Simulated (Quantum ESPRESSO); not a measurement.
# Band structures of BaS and BaTe

BaS and BaTe in one structure type (Fm3̄m), both from a PBE calculation with spin–orbit coupling by Quantum ESPRESSO. They differ in one element alone, S and Te, which stand in one column of the periodic table. Each panel has its zero at its own valence-band top.

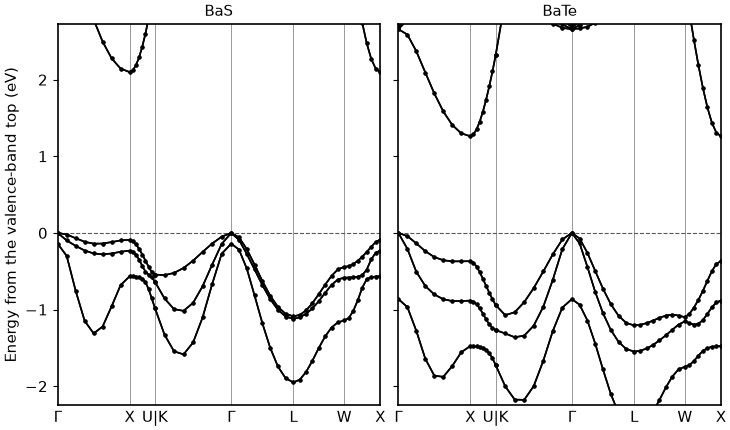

| compound | a (Å) | gap on the path (eV) | kind | valence top | conduction bottom |
| --- | --- | --- | --- | --- | --- |
| BaS | 6.39 | 2.10 | indirect | Γ | X |
| BaTe | 6.99 | 1.26 | indirect | Γ | X |

From BaS to BaTe the gap falls, from 2.10 to 1.26 eV. Both gaps are indirect on this path. Spin–orbit coupling is included.

Wall times in the study that this comes from, which may hold more runs than are used here (Quantum ESPRESSO's pw.x, PBE, spin-orbit, 2 atoms), on shared hosts:

| run | formula | k-mesh | cutoff | hardware | wall time |
| --- | --- | --- | --- | --- | --- |
| SCF | BaS | 6×6×6 | 40 Ry | 4 MPI ranks of Arm Neoverse V2 | 8.2 s |
| bands at fixed density | BaS | – | 40 Ry | 4 MPI ranks of Arm Neoverse V2 | 9 s |
| SCF | BaTe | 6×6×6 | 68 Ry | 4 MPI ranks of Arm Neoverse V1 | 38 s |
| bands at fixed density | BaTe | – | 68 Ry | 4 MPI ranks of Arm Neoverse V1 | 33 s |

Each time is that of one step. Some steps read the files of earlier runs, which need not all be listed here.

[This study's Quantum ESPRESSO runs used version 7.5.]
